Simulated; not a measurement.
# Magnetic order in a calculation of Rb₂CuF₄

Rb₂CuF₄ (space group I4/mmm, No. 139). Collinear spins, PBE+U. Arrows show the moments; their direction in space is only a way to draw them. Other atoms are drawn small. Thin lines mark a cell that repeats in the calculation.

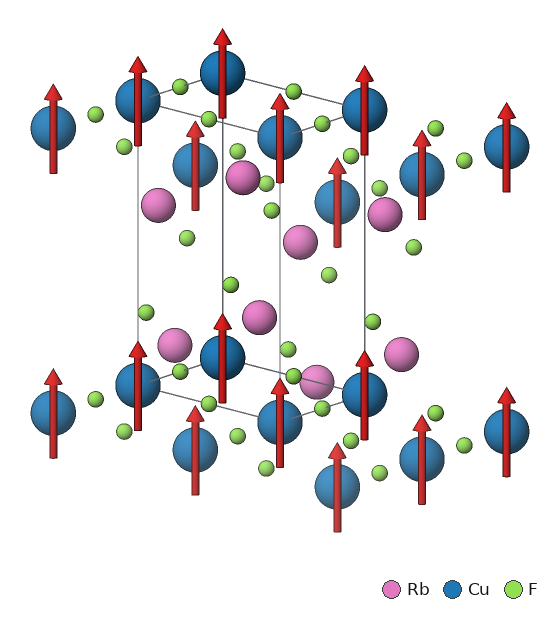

The Cu atoms carry 0.79 μB each, as the program attributes them to the atoms. The cell that ran holds one such atom, so the moments of all Cu atoms are parallel by construction. Whether this order is the lowest in energy takes runs of other orders to tell.

Measured cost: 2 min on 4 threads of Arm Neoverse V1, shared host (SCF, PBE+U, spin-polarised, Rb2CuF4, 7 atoms, k-mesh 10×10×10, cutoff 420 eV).
